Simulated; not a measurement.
**N₂H₄ (triplet): one geometry, many settings at distance N1–H4 along a hydrogen transfer = 1.232 Å**

What do other methods and options give for N₂H₄ (triplet) at this geometry, and how long do they take?

Program: an electronic-structure code, Gaussian basis. Level of theory: the settings change from run to run. These are calculated values, not measurements.

2 further runs of the same task are left out: 1 that didn't finish, 1 set aside as unsound or not needed.

### 1 The system

The geometry derives from fragments relaxed apart (PBE0/def2-TZVP) and kept rigid, so it is no stationary point. A hydrogen atom is moved between rigid fragments.

6 atoms, charge 0, spin multiplicity 3.

Atoms are counted from 1 here; the program's logs count them from 0.

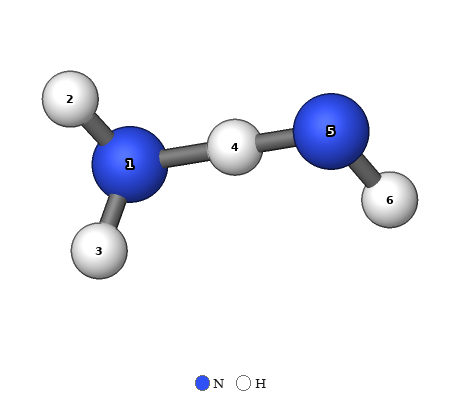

The geometry (nitrogen blue, hydrogen white); atoms are numbered from 1 in the order of the file.

### 2 MRCISD+Q(10,7)/STO-3G

in.yaml reads:

```yaml
crystal:
  periodic: [false, false, false]
  atoms:
    - {symbol: N, position_ang: [-1.134283, 0.013798, -0.027687]}
    - {symbol: H, position_ang: [-1.431562, 0.981632, -0.027687]}
    - {symbol: H, position_ang: [-1.431562, -0.388500, 0.852572]}
    - {symbol: H, position_ang: [0.097717, 0.013798, -0.027687]}
    - {symbol: N, position_ang: [1.225717, 0.013798, -0.027687]}
    - {symbol: H, position_ang: [1.494799, -0.990428, -0.027687]}
basis:
  gaussian: {orbitals: STO-3G}
magnetization: {spin_polarized: false, initial_magnetization: 2}
correlation: {method: fic_mrcisd_q, electrons: valence, active_space: {window: {electrons: 10, orbitals: 7}}}
```

On the command line:

```bash
$ dft run in.yaml --threads 1 --pin off --events-out ev --progress --plain --max-ram 2393MiB
```

Standard output:

```text
Functional definition: HF
  name "HF"
  cite "Fock, Z. Phys. 61, 126 (1930) doi:10.1007/BF01340294"
  parent pbe
  exchange = exact_x
  correlation = 0
180 factors; integrals over basis functions are off by at most 3.2e-5 eV
mean field evaluation 1: about -2982.6596 eV, gradient 9.9e0 eV
mean field evaluation 2: about -2982.7337 eV, gradient 1.0e1 eV
mean field evaluation 4: about -2983.1486 eV, gradient 8.4e-1 eV
mean field evaluation 8: about -2983.1650 eV, gradient 1.5e-1 eV
mean field evaluation 16: about -2983.1669 eV, gradient 1.5e-6 eV
mean field -2983.16694037 eV, -109.6293629955 hartree, gradient 1.5e-6 eV, S^2 2.000000; 3 other end points of the search recorded, 0 dependent functions left out
reference -2983.16694037 eV, -109.6293629955 hartree; 10, 8 occupied and 4, 6 virtual orbitals, 180 factors
state -2984.22970892 eV, -109.6684190192 hartree
contracted CI cycle   1: correlation 0.00000000 eV, 0.0000000000 hartree, residual 1.04e1 eV
contracted CI cycle   2: correlation -2.00536953 eV, -0.0736959709 hartree, residual 2.12e0 eV
contracted CI cycle   3: correlation -2.09871045 eV, -0.0771261866 hartree, residual 4.54e-1 eV
contracted CI cycle   4: correlation -2.10341689 eV, -0.0772991451 hartree, residual 1.20e-1 eV
contracted CI cycle   5: correlation -2.10371463 eV, -0.0773100867 hartree, residual 3.24e-2 eV
contracted CI cycle   6: correlation -2.10373324 eV, -0.0773107705 hartree, residual 8.67e-3 eV
contracted CI cycle   7: correlation -2.10373448 eV, -0.0773108160 hartree, residual 2.64e-3 eV
contracted CI cycle   8: correlation -2.10373460 eV, -0.0773108204 hartree, residual 7.91e-4 eV
state -2984.22970892 eV, -109.6684190192 hartree; corrected -2986.42769906 eV, -109.7491936672 hartree
Total energy: -2986.42769906 eV, -109.7491936672 hartree
```

It took 0.91 s on 1 thread of Intel Xeon 6975P-C, shared host.

From the report: 441 determinants; active occupations 2.00, 2.00, 2.00, 1.97, 1.00, 1.00, 0.03.

### 3 BCCD on UHF/6-31G*

in.yaml: that of step 2 with these lines changed.

```diff
@@ -10,4 +10,6 @@
 basis:
-  gaussian: {orbitals: STO-3G}
-magnetization: {spin_polarized: false, initial_magnetization: 2}
-correlation: {method: fic_mrcisd_q, electrons: valence, active_space: {window: {electrons: 10, orbitals: 7}}}
+  gaussian: {orbitals: "6-31G*"}
+magnetization: {spin_polarized: true, initial_magnetization: 2}
+correlation: {method: bccd, electrons: outside_noble_gas}
+scf: {lower_state_search: off}
+output: {forces: true}
```

Same command.

Standard output (excerpt; [...] marks lines left out):

```text
Functional definition: HF
  name "HF"
  cite "Fock, Z. Phys. 61, 126 (1930) doi:10.1007/BF01340294"
  parent pbe
[...]
401 factors; integrals over basis functions are off by at most 8.3e-4 eV
[...]
mean field -3022.41553871 eV, -111.0717223806 hartree, gradient 9.9e-6 eV, S^2 2.045941; 0 other end points of the search recorded, 0 dependent functions left out
2 core orbitals not correlated: weight in the atoms' cores, before any rotation towards them, 1.000 or more for the frozen orbitals, at most 0.000 for the correlated occupied ones
reference -3022.41553871 eV, -111.0717223806 hartree; 8, 6 occupied and 28, 30 virtual orbitals, 401 factors
second order -7.80856943 eV of doubles, -0.00000000 eV of singles
cycle   1  -8.42405989 eV  change   -6.2e-1 eV  update   6.6e-2
[...]
cycle  19  -8.74199660 eV  change    7.8e-9 eV  update   5.7e-7
[...]
Total energy: -3031.15753531 eV, -111.3929848303 hartree
Atom 0 at    -1.134283     0.013798    -0.027687 Å, force    -1.418740    -0.899498    -0.987473 eV/Å
Atom 1 at    -1.431562     0.981632    -0.027687 Å, force     0.177426     0.661737     0.232182 eV/Å
Atom 2 at    -1.431562    -0.388500     0.852572 Å, force    -0.007546    -0.084414     0.657058 eV/Å
Atom 3 at     0.097717     0.013798    -0.027687 Å, force    -1.146306     0.103315    -0.014702 eV/Å
Atom 4 at     1.225717     0.013798    -0.027687 Å, force     2.674731     0.280801     0.078392 eV/Å
Atom 5 at     1.494799    -0.990428    -0.027687 Å, force    -0.279564    -0.061941     0.034542 eV/Å
Dipole moment:    -0.152790    -0.127640     0.315555 e Å
Checks for a lower state left out: starts, cluster_reference, orbital_swaps, neighbouring_geometries, increment
```

Run time: 2.1 s. Hardware: 1 thread of Intel Xeon 6975P-C, shared host.

From the report: ⟨S²⟩ of the determinant 2.046 (pure triplet: 2.00); correlation -8.7420 eV; largest double amplitude 0.04.

### 4 MP2 on UHF/cc-pVDZ

in.yaml: that of step 3 with these lines changed.

```diff
@@ -10,6 +10,4 @@
 basis:
-  gaussian: {orbitals: "6-31G*"}
+  gaussian: {orbitals: cc-pVDZ}
 magnetization: {spin_polarized: true, initial_magnetization: 2}
-correlation: {method: bccd, electrons: outside_noble_gas}
-scf: {lower_state_search: off}
-output: {forces: true}
+correlation: {method: mp2, electrons: outside_noble_gas}
```

The command is unchanged.

Standard output:

```text
Functional definition: HF
  name "HF"
  cite "Fock, Z. Phys. 61, 126 (1930) doi:10.1007/BF01340294"
  parent pbe
  exchange = exact_x
  correlation = 0
445 factors; integrals over basis functions are off by at most 1.4e-3 eV
mean field evaluation 1: about -3021.0052 eV, gradient 1.8e1 eV
mean field evaluation 2: about -3021.0475 eV, gradient 1.8e1 eV
mean field evaluation 4: about -3022.8718 eV, gradient 2.8e0 eV
mean field evaluation 8: about -3022.9905 eV, gradient 3.9e-1 eV
mean field evaluation 16: about -3023.0006 eV, gradient 9.2e-5 eV
mean field -3023.00056350 eV, -111.0932216454 hartree, gradient 2.5e-6 eV, S^2 2.044331; 1 other end points of the search recorded, 0 dependent functions left out
2 core orbitals not correlated: weight in the atoms' cores, before any rotation towards them, 1.000 or more for the frozen orbitals, at most 0.000 for the correlated occupied ones
reference -3023.00056350 eV, -111.0932216454 hartree; 8, 6 occupied and 38, 40 virtual orbitals, 445 factors
second order -8.43028843 eV of doubles, -0.00000000 eV of singles
Total energy: -3031.43085193 eV, -111.4030290308 hartree
```

Run time: 0.24 s. Hardware: 1 thread of Intel Xeon 6975P-C, shared host.

From the report: ⟨S²⟩ of the determinant 2.044 (pure triplet: 2.00).

### 5 CCSD on ROHF/cc-pVDZ

in.yaml: that of step 4 with these lines changed.

```diff
@@ -11,3 +11,5 @@
   gaussian: {orbitals: cc-pVDZ}
-magnetization: {spin_polarized: true, initial_magnetization: 2}
-correlation: {method: mp2, electrons: outside_noble_gas}
+magnetization: {spin_polarized: false, initial_magnetization: 2}
+hamiltonian: {pseudopotentials: {relativity: scalar}}
+correlation: {method: ccsd, electrons: valence, diis_vectors: 1}
+output: {forces: true}
```

The command is unchanged.

Standard output (excerpt; [...] marks lines left out):

```text
Functional definition: HF
  name "HF"
  cite "Fock, Z. Phys. 61, 126 (1930) doi:10.1007/BF01340294"
  parent pbe
[...]
445 factors; integrals over basis functions are off by at most 1.4e-3 eV
[...]
mean field -3024.02312178 eV, -111.1307999690 hartree, gradient 3.0e-6 eV, S^2 2.000000; 5 other end points of the search recorded, 0 dependent functions left out
[...]
2 core orbitals not correlated: weight in the atoms' cores, before any rotation towards them, 1.000 or more for the frozen orbitals, at most 0.000 for the correlated occupied ones
reference -3024.02312178 eV, -111.1307999690 hartree; 8, 6 occupied and 38, 40 virtual orbitals, 445 factors
second order -8.72898616 eV of doubles, -0.24859094 eV of singles
cycle   1  -9.51845233 eV  change   -5.3e-1 eV  update   7.2e-2
[...]
cycle  40  -9.88372252 eV  change   -3.2e-7 eV  update   4.5e-7
[...]
Total energy: -3033.90684430 eV, -111.4940200722 hartree
Relativity: scalar
Atom 0 at    -1.134283     0.013798    -0.027687 Å, force    -1.253363    -1.110719    -1.347651 eV/Å
Atom 1 at    -1.431562     0.981632    -0.027687 Å, force     0.150474     0.822449     0.343594 eV/Å
Atom 2 at    -1.431562    -0.388500     0.852572 Å, force    -0.013804    -0.065760     0.838928 eV/Å
Atom 3 at     0.097717     0.013798    -0.027687 Å, force    -1.179508     0.053859     0.057177 eV/Å
Atom 4 at     1.225717     0.013798    -0.027687 Å, force     2.626660     0.548294     0.055244 eV/Å
Atom 5 at     1.494799    -0.990428    -0.027687 Å, force    -0.330459    -0.248123     0.052707 eV/Å
Dipole moment:    -0.139223    -0.121697     0.269989 e Å
```

It took 4.3 s on 1 thread of Intel Xeon 6975P-C, shared host.

From the report: correlation -9.8837 eV; T1 0.035; largest double amplitude 0.04.

### 6 CASCI(4,3)/STO-3G

in.yaml: that of step 5 with these lines changed.

```diff
@@ -10,6 +10,6 @@
 basis:
-  gaussian: {orbitals: cc-pVDZ}
+  gaussian: {orbitals: STO-3G, fitting: {mean_field: def2-universal-jkfit}}
 magnetization: {spin_polarized: false, initial_magnetization: 2}
-hamiltonian: {pseudopotentials: {relativity: scalar}}
-correlation: {method: ccsd, electrons: valence, diis_vectors: 1}
+correlation: {active_space: {window: {electrons: 4, orbitals: 3}, fixed_orbitals: true}}
+accuracy: high
 output: {forces: true}
```

Same command.

Standard output (excerpt; [...] marks lines left out):

```text
Functional definition: HF
  name "HF"
  cite "Fock, Z. Phys. 61, 126 (1930) doi:10.1007/BF01340294"
  parent pbe
[...]
226 factors; integrals over basis functions are off by at most 4.4e-3 eV
[...]
mean field -2983.17413839 eV, -109.6296275179 hartree, gradient 2.7e-8 eV, S^2 2.000000; 3 other end points of the search recorded, 0 dependent functions left out
reference -2983.17413839 eV, -109.6296275179 hartree; 10, 8 occupied and 4, 6 virtual orbitals, 226 factors
state -2983.17413839 eV, -109.6296275179 hartree
[...]
Total energy: -2983.17413839 eV, -109.6296275179 hartree
Atom 0 at    -1.134283     0.013798    -0.027687 Å, force    -1.543779    -1.688390    -2.371006 eV/Å
Atom 1 at    -1.431562     0.981632    -0.027687 Å, force    -0.208725     1.654738     0.500500 eV/Å
Atom 2 at    -1.431562    -0.388500     0.852572 Å, force    -0.317591    -0.216013     1.740687 eV/Å
Atom 3 at     0.097717     0.013798    -0.027687 Å, force     0.233995    -0.281011    -0.077317 eV/Å
Atom 4 at     1.225717     0.013798    -0.027687 Å, force     2.079095     1.677955     0.232755 eV/Å
Atom 5 at     1.494799    -0.990428    -0.027687 Å, force    -0.242995    -1.147278    -0.025618 eV/Å
Dipole moment:    -0.258804    -0.082658     0.294444 e Å
```

It took 0.09 s on 1 thread of Intel Xeon 6975P-C, shared host.

From the report: 9 determinants; active occupations 2.00, 1.00, 1.00. With so small a space the active step adds no correlation: the energy is the mean field's.

### 7 CCSD/cc-pVDZ

in.yaml: that of step 6 with these lines changed.

```diff
@@ -10,6 +10,6 @@
 basis:
-  gaussian: {orbitals: STO-3G, fitting: {mean_field: def2-universal-jkfit}}
+  gaussian: {orbitals: cc-pVDZ}
 magnetization: {spin_polarized: false, initial_magnetization: 2}
-correlation: {active_space: {window: {electrons: 4, orbitals: 3}, fixed_orbitals: true}}
-accuracy: high
+hamiltonian: {xc: {name: B3LYP}}
+correlation: {method: ccsd, electrons: outside_noble_gas}
 output: {forces: true}
```

The command is unchanged.

Standard output (excerpt; [...] marks lines left out):

```text
Functional definition: B3LYP
  name "B3LYP"
  cite "Stephens, Devlin, Chabalowski & Frisch, J. Phys. Chem. 98, 11623 (1994) doi:10.1021/j100096a001"
  cite "Becke, Phys. Rev. A 38, 3098 (1988) doi:10.1103/PhysRevA.38.3098"
  cite "Lee, Yang & Parr, Phys. Rev. B 37, 785 (1988) doi:10.1103/PhysRevB.37.785"
  cite "Vosko, Wilk & Nusair, Can. J. Phys. 58, 1200 (1980) doi:10.1139/p80-159"
[...]
445 factors; integrals over basis functions are off by at most 1.4e-3 eV
[...]
mean field -3040.75579349 eV, -111.7457143124 hartree, gradient 7.2e-7 eV, S^2 2.000000; 1 other end points of the search recorded, 0 dependent functions left out
[...]
2 core orbitals not correlated: weight in the atoms' cores, before any rotation towards them, 1.000 or more for the frozen orbitals, at most 0.000 for the correlated occupied ones
reference -3022.14747848 eV, -111.0618713488 hartree; 8, 6 occupied and 38, 40 virtual orbitals, 445 factors
second order -9.19669580 eV of doubles, -0.50788314 eV of singles
cycle   1  -9.87942242 eV  change   -1.7e-1 eV  update   6.8e-2
[...]
cycle  17  -10.21278567 eV  change    2.4e-7 eV  update   9.6e-7
[...]
Total energy: -3032.36026415 eV, -111.4371842999 hartree
Atom 0 at    -1.134283     0.013798    -0.027687 Å, force    -1.214295    -1.113780    -1.341727 eV/Å
Atom 1 at    -1.431562     0.981632    -0.027687 Å, force     0.155425     0.816291     0.342445 eV/Å
Atom 2 at    -1.431562    -0.388500     0.852572 Å, force    -0.009957    -0.060274     0.834243 eV/Å
Atom 3 at     0.097717     0.013798    -0.027687 Å, force    -1.280934     0.054444     0.054566 eV/Å
Atom 4 at     1.225717     0.013798    -0.027687 Å, force     2.685131     0.552097     0.061806 eV/Å
Atom 5 at     1.494799    -0.990428    -0.027687 Å, force    -0.335370    -0.248778     0.048667 eV/Å
Dipole moment:    -0.131959    -0.122527     0.270493 e Å
```

Run time: 4.1 s. Hardware: 1 thread of Intel Xeon 6975P-C, shared host.

From the report: correlation -10.2128 eV; T1 0.023; largest double amplitude 0.04. The orbitals are Kohn-Sham ones, so correlation energy and T1 don't compare with those on Hartree-Fock orbitals.

### 8 BCCD on UHF/def2-SVP

in.yaml: that of step 7 with these lines changed.

```diff
@@ -10,6 +10,4 @@
 basis:
-  gaussian: {orbitals: cc-pVDZ}
-magnetization: {spin_polarized: false, initial_magnetization: 2}
-hamiltonian: {xc: {name: B3LYP}}
-correlation: {method: ccsd, electrons: outside_noble_gas}
-output: {forces: true}
+  gaussian: {orbitals: def2-SVP}
+magnetization: {spin_polarized: true, initial_magnetization: 2}
+correlation: {method: bccd, electrons: valence}
```

The command is unchanged.

Standard output (excerpt; [...] marks lines left out):

```text
Functional definition: HF
  name "HF"
  cite "Fock, Z. Phys. 61, 126 (1930) doi:10.1007/BF01340294"
  parent pbe
[...]
496 factors; integrals over basis functions are off by at most 1.3e-3 eV
[...]
mean field -3020.28822725 eV, -110.9935451266 hartree, gradient 2.4e-6 eV, S^2 2.044451; 2 other end points of the search recorded, 0 dependent functions left out
determinant -3020.28822725 eV, -110.9935451266 hartree, with singles and doubles -3029.67161121 eV, -111.3383781269 hartree
determinant -3018.06042287 eV, -110.9116748258 hartree, with singles and doubles -3027.34949889 eV, -111.2530420730 hartree
2 core orbitals not correlated: weight in the atoms' cores, before any rotation towards them, 1.000 or more for the frozen orbitals, at most 0.000 for the correlated occupied ones
reference -3020.28822725 eV, -110.9935451266 hartree; 8, 6 occupied and 38, 40 virtual orbitals, 496 factors
second order -8.41390102 eV of doubles, -0.00000000 eV of singles
cycle   1  -9.36821321 eV  change    1.5e-2 eV  update   6.9e-3
[...]
cycle  11  -9.36928991 eV  change   -4.9e-6 eV  update   1.1e-5
Total energy: -3029.65751716 eV, -111.3378601802 hartree
```

It took 2 s on 1 thread of Intel Xeon 6975P-C, shared host.

From the report: ⟨S²⟩ of the determinant 2.044 (pure triplet: 2.00); correlation -9.3693 eV; largest double amplitude 0.04.

### 9 CCSDT(Q)/B on UHF/6-31G

in.yaml: that of step 8 with these lines changed.

```diff
@@ -10,4 +10,4 @@
 basis:
-  gaussian: {orbitals: def2-SVP}
+  gaussian: {orbitals: 6-31G, fitting: {mean_field: def2-universal-jkfit}, point_charges: [{charge: 1.00, position_ang: [5.435, 0.850, -0.355]}]}
 magnetization: {spin_polarized: true, initial_magnetization: 2}
-correlation: {method: bccd, electrons: valence}
+correlation: {method: ccsdt_q_b, electrons: valence}
```

Same command.

Standard output (excerpt; [...] marks lines left out):

```text
Functional definition: HF
  name "HF"
  cite "Fock, Z. Phys. 61, 126 (1930) doi:10.1007/BF01340294"
  parent pbe
[...]
226 factors; integrals over basis functions are off by at most 2.9e-2 eV
[...]
mean field -3021.60640401 eV, -111.0419872290 hartree, gradient 1.1e-6 eV, S^2 2.037110; 5 other end points of the search recorded, 0 dependent functions left out
determinant -3021.60640401 eV, -111.0419872290 hartree, with singles and doubles -3027.40500693 eV, -111.2550819557 hartree
determinant -3019.71345584 eV, -110.9724226668 hartree, with singles and doubles -3025.39702650 eV, -111.1812900360 hartree
determinant -3019.68254405 eV, -110.9712866794 hartree, with singles and doubles -3025.47251075 eV, -111.1840640310 hartree
2 core orbitals not correlated: weight in the atoms' cores, before any rotation towards them, 1.000 or more for the frozen orbitals, at most 0.000 for the correlated occupied ones
reference -3021.60640401 eV, -111.0419872290 hartree; 8, 6 occupied and 16, 18 virtual orbitals, 226 factors
second order -5.03923676 eV of doubles, -0.00000000 eV of singles
cycle   1  -5.46682831 eV  change   -4.3e-1 eV  update   6.8e-2
[...]
cycle  21  -5.90313696 eV  change   -1.6e-7 eV  update   1.6e-6
perturbative correction -0.01380625 eV, -0.0005073703 hartree
Total energy: -3027.52334722 eV, -111.2594308811 hartree
```

Wall time 4.2 s (1 thread of Intel Xeon 6975P-C, shared host).

From the report: ⟨S²⟩ of the determinant 2.037 (pure triplet: 2.00); correlation -5.9169 eV; T1 0.023; largest double amplitude 0.05.

### 10 The runs in one table

Where basis and cores are those of an earlier UCCSDT(Q)/cc-pVDZ run (-3032.6844 eV), and the state is the same kind, the miss against it is given.

```csv
level,correlated,functions,energy (eV),from UCCSDT(Q) (meV),time
"MRCISD+Q(10,7)/STO-3G",valence,14,-2986.4277,,0.91 s
BCCD on UHF/6-31G*,outside noble gas,38,-3031.1575,,2.1 s
MP2 on UHF/cc-pVDZ,outside noble gas,48,-3031.4309,1253.5,0.24 s
CCSD on ROHF/cc-pVDZ (relativity set),valence,48,-3033.9068,,4.3 s
"CASCI(4,3)/STO-3G",,14,-2983.1741,,0.09 s
CCSD/cc-pVDZ (on B3LYP orbitals),outside noble gas,48,-3032.3603,324.1,4.1 s
BCCD on UHF/def2-SVP,valence,48,-3029.6575,,2 s
CCSDT(Q)/B on UHF/6-31G (beside a point charge),valence,26,-3027.5233,,4.2 s
```

### 11 What came out

| quantity | value |
| --- | --- |
| runs | 8 |
| quickest | CASCI(4,3)/STO-3G, 0.09 s |
| slowest | CCSD on ROHF/cc-pVDZ (relativity set), 4.3 s |

What this shows: Total energies in different bases, with other cores or another treatment of relativity can't be set against each other. CCSD on ROHF/cc-pVDZ (relativity set) took 48 times as long as CASCI(4,3)/STO-3G; the jobs differ in more than the method. Among the correlated runs with a miss given, it spans +324 to +1254 meV. Cores frozen from Kohn-Sham orbitals shift the total energy.
